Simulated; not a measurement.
# La: 5 runs along one coordinate

System: La (1 atom in the cell).
Method: Kohn-Sham DFT of a periodic cell, PBEsol, all-electron LAPW, scalar-relativistic, no spin polarisation.

The 5 runs differ only in the geometry, by a strain of the cell at fixed fractional positions. Against run 3, the strain is εxx = η and εyy = η. The structure derives from a Materials Project entry.

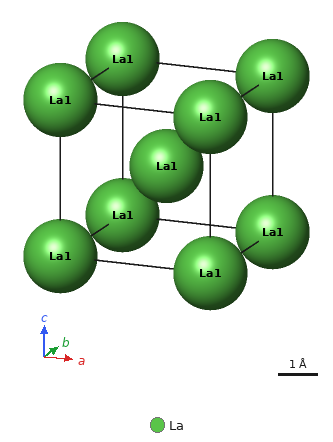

Figure 1. The structure of run 3 (spheres-only view of the cell 2 times as large as that of the calculation, set on its symmetry axes, seen slightly off an axis; atoms are numbered from 1 in the order of the input). An atom can appear more than once, as a periodic image.

## Input of run 3
```yaml
crystal:
  lattice:
    - [-2.123831071, 2.123831071, 2.123831071]
    - [2.123831071, -2.123831071, 2.123831071]
    - [2.123831071, 2.123831071, -2.123831071]
  atoms:
    - { symbol: La, position: [0.0, 0.0, 0.0] }
kpoints:
  mp_grid: { grid: [9, 9, 9] }
scf:
  occupations: { method: fermi_dirac, width: 0.05 }
hamiltonian:
  xc: pbesol
  pseudopotentials: { kind: all_electron, lapw: { basis_error: 0.001 } }
output:
  forces: true
  stress: true
  eigenvalues: true
```

Command:
```bash
dft run input.yaml --threads 2 --pin off --max-ram 6144MiB --backend cpu --events-out ev --progress --plain --runs-dir out
```

Lattice vectors (Å) and fractional positions of run 3:
```
  -2.123831    2.123831    2.123831
   2.123831   -2.123831    2.123831
   2.123831    2.123831   -2.123831
La  0.000000  0.000000  0.000000
```

Run 2 differs from it as follows:
```diff
-    - [-2.123831071, 2.123831071, 2.123831071]
-    - [2.123831071, -2.123831071, 2.123831071]
-    - [2.123831071, 2.123831071, -2.123831071]
+    - [-2.0813544496, 2.0813544496, 2.123831071]
+    - [2.0813544496, -2.0813544496, 2.123831071]
+    - [2.0813544496, 2.0813544496, -2.123831071]
```

## Results, with one run withheld

```csv
run,strain parameter η (%),"free energy per atom, from the lowest run given (meV)",pressure (GPa)
1,−4.0000,0.00,−0.63
2,−2.0000,?,?
3,0.0000,36.28,−2.54
4,2.0000,63.13,−3.29
5,4.0000,94.91,−3.95
```

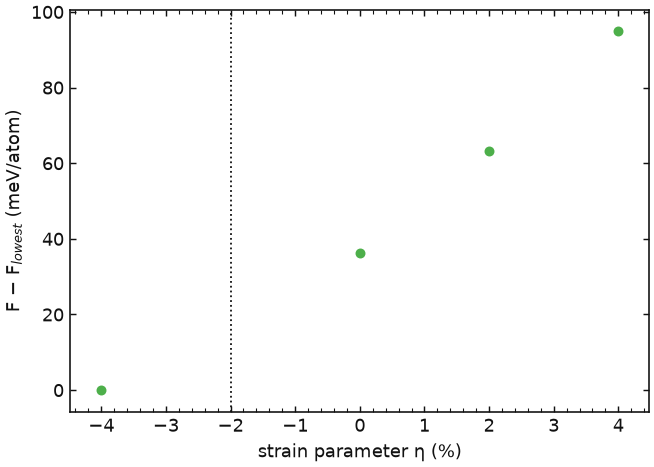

Figure 2. Free energy per atom of the runs given; the dotted line marks run 2.

Fit the runs given and predict run 2.

A quadratic polynomial in the coordinate, fitted to the 4 runs given, misses them by at most 0.19 meV per atom. With x = η − 0.5000, it reads F = 42.534 + 12.567 x + 0.69097 x² (meV per atom). At run 2 it gives 15.44 meV per atom, and the run itself gives 14.88. The fit has no minimum inside this range. The miss comes from the order of the polynomial or from scatter in that run; these data can't tell which.

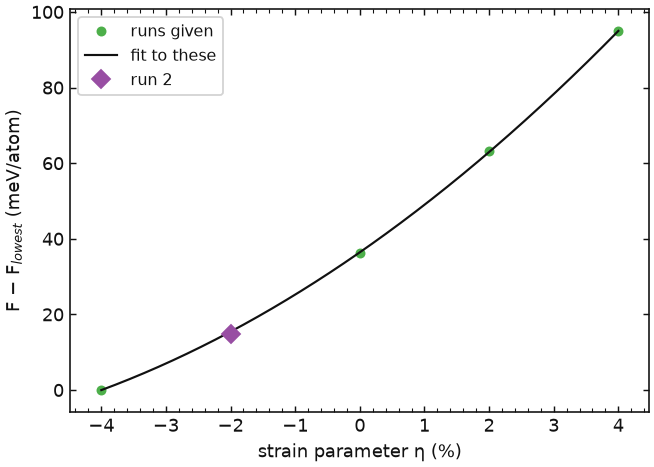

Figure 3. The fit and the withheld run.

## Output, shortened to warnings, some set-up lines, iterations and results (run 2)
```
Basis set: ecut = 126.56527240006889 eV, 135 PW (Γ), exchange–correlation at level 2
Symmetry: 16 space group operations
k-points: 75 of 729
Initial density: superposition of atomic densities (chi_scale 0.1, normalization cell)
[...]
SCF iter   1: F=—  HF=-231019.281645 eV  |F-HF|=—  |Δ(HF+E_count)|=         —  Δρ=3.72e-3  dr2=5.89e-3  ethr=2.16e-5  ⟨swp⟩=4.2  Hψ=9343  notcnv=0
SCF iter   2: F=—  HF=-231019.277892 eV  |F-HF|=—  |Δ(HF+E_count)|=   3.75e-3  Δρ=2.47e-3  dr2=2.57e-3  ethr=2.16e-5  ⟨swp⟩=2.2  Hψ=4542  notcnv=0
SCF iter   3: F=—  HF=-231019.278040 eV  |F-HF|=—  |Δ(HF+E_count)|=   1.48e-4  Δρ=1.41e-3  dr2=9.15e-4  ethr=9.53e-6  ⟨swp⟩=2.0  Hψ=4349  notcnv=0
SCF iter   4: F=—  HF=-231019.278087 eV  |F-HF|=—  |Δ(HF+E_count)|=         —  Δρ=5.40e-4  dr2=1.55e-4  ethr=3.39e-6  ⟨swp⟩=2.0  Hψ=4351  notcnv=0
SCF iter   5: F=—  HF=-231019.278098 eV  |F-HF|=—  |Δ(HF+E_count)|=   1.04e-5  Δρ=1.25e-4  dr2=1.07e-5  ethr=3.96e-8  ⟨swp⟩=2.0  Hψ=7049  notcnv=0
SCF iter   6: F=—  HF=-231019.278098 eV  |F-HF|=—  |Δ(HF+E_count)|=   7.21e-7  Δρ=5.75e-5  dr2=1.91e-6  ethr=3.96e-8  ⟨swp⟩=2.0  Hψ=4349  notcnv=0
SCF iter   7: F=-231019.278098 eV  HF=-231019.278098 eV  |F-HF|=3.43e-9  |Δ(HF+E_count)|=   1.73e-7  Δρ=1.18e-5  dr2=7.57e-8  ethr=7.09e-9  ⟨swp⟩=2.0  Hψ=4349  notcnv=0
SCF 1 converged in 7 iterations: F = -231019.278098 eV  dr2 = 7.57e-8
SCF converged after 7 iterations
Free energy (F): -231019.278098 eV
Harris-Foulkes:  -231019.278098 eV  (|F-HF|=3.43e-9)
Internal energy: -231019.252440 eV  (E = F + TS)
E sigma→0 (E₀):  -231019.265269 eV
Entropy (-TS):   -0.025658 eV (-25.658 meV/atom)
Fermi energy:    14.038056 eV
--- Per-component energies (eV) ---
  E_band       = -1914.829297
  E_kinetic    = 246713.125088
  E_xc         = -5460.322790
  E_electrostatic = -472272.054738  (all electrons and nuclei)
  E_smearing   = -0.025658  (= −TS)
  E_closure    = 0.000000  (closes the sum)
  E_atoms      = -231014.092667  (free atoms, spherical and without spin; not in F)
  Σ components = -231019.278098   (vs F -231019.278098, Δ=0.00e0)
  Basis errors (estimates in eV, not in F): energy 2.2e-4 per atom: plane waves 1.9e-4 (9.9e-5 summed), levels above the bands 6.9e-18, relativity 2.9e-9, radial functions 2.9e-5, core shells 2.8e-7; eigenvalues (radial functions only) 1.2e-6; not estimated: angular momenta, meshes, grids; target …
--- Forces (eV/Å), atoms counted from 1 ---
  atom   1  La    -0.00000000     0.00000000    -0.00000000
  max |Σ_I F_I| component: 3.20e-31 eV/Å
--- Stress (GPa, compression-positive) ---
       -1.952659       0.000000       0.000000
        0.000000      -1.952659      -0.000000
        0.000000      -0.000000      -1.081770
  P = ⅓ Tr σ = -1.6624 GPa (-16.624 kbar)
```

Timing: 5 timed runs behind this (PBEsol single point) needed 1.4 to 2.5 s of wall time each (median 2.4 s), on 2 threads of Arm Neoverse V2. The hosts were shared, so the times are rough. The program was a development build.
